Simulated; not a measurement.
# How ruthenium reflects light

Ruthenium (Ru), hexagonal, space group P6₃/mmc (No. 194), a = 2.706 Å and c = 4.282 Å. The response was computed with PBEsol and spin–orbit coupling, for independent particles, on a mesh of 18 × 18 × 10 k-points with the bands interpolated in between. The carriers enter as a Drude term with a damping of 0.05 eV, which is set by hand. The field points along the optic axis.

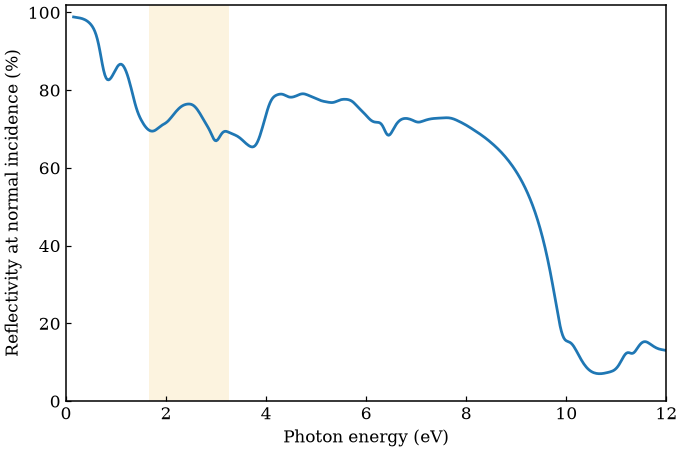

At 0.5 eV the metal reflects 97 % of the light. Within the visible range (shaded) the value runs between 67 and 76 %. Reflectivity falls under one half at 9.3 eV. The carriers alone would have a plasma energy of 9.3 eV; transitions between bands shape the curve as well.

Local fields are left out.

Run time: 8.7 min on 4 threads of Arm Neoverse V1, shared host (SCF, optical response and bands, PBEsol, spin-orbit, Ru, 2 atoms, k-mesh 12×12×7, cutoff 420 eV, dense mesh 18×18×10).
